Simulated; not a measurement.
# SrCl₂: electron bands

SrCl₂ in the cubic space group Fm3̄m; a = 6.800 Å. These bands were taken from an r²SCAN calculation by the program (a plane-wave cutoff of 500 eV and 6 × 6 × 6 k-points). Dots are the computed points. Zero is the top of the valence band.

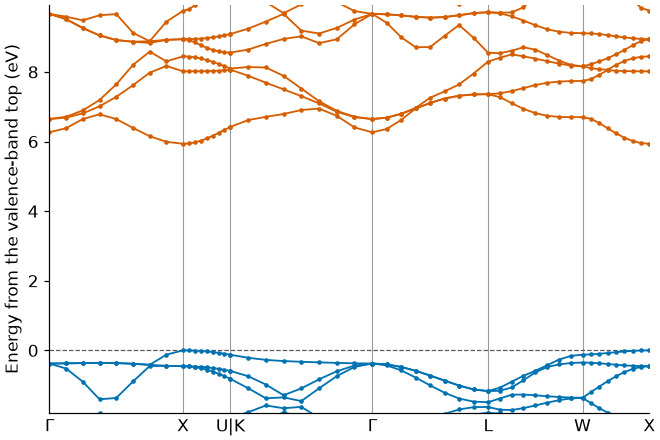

Both band edges lie at X on this path. The gap is 5.93 eV and direct on this path, to within 0.01 eV.

| point | highest filled (eV) | lowest empty (eV) | difference (eV) |
| --- | --- | --- | --- |
| Γ | −0.38 | 6.26 | 6.64 |
| X | 0.00 | 5.93 | 5.93 |
| U | −0.13 | 6.42 | 6.55 |
| K | −0.13 | 6.42 | 6.55 |
| L | −1.17 | 7.36 | 8.53 |
| W | −0.12 | 6.70 | 6.83 |

Run times and hardware (r2SCAN, SrCl2, 3 atoms, k-mesh 6×6×6, cutoff 500 eV), all on 2 threads of Arm Neoverse N1, shared host:

| run | dense mesh | wall time |
| --- | --- | --- |
| SCF | – | 4.2 s |
| SCF, dense-mesh levels and bands, from a saved state | 14×14×14 | 15 s |
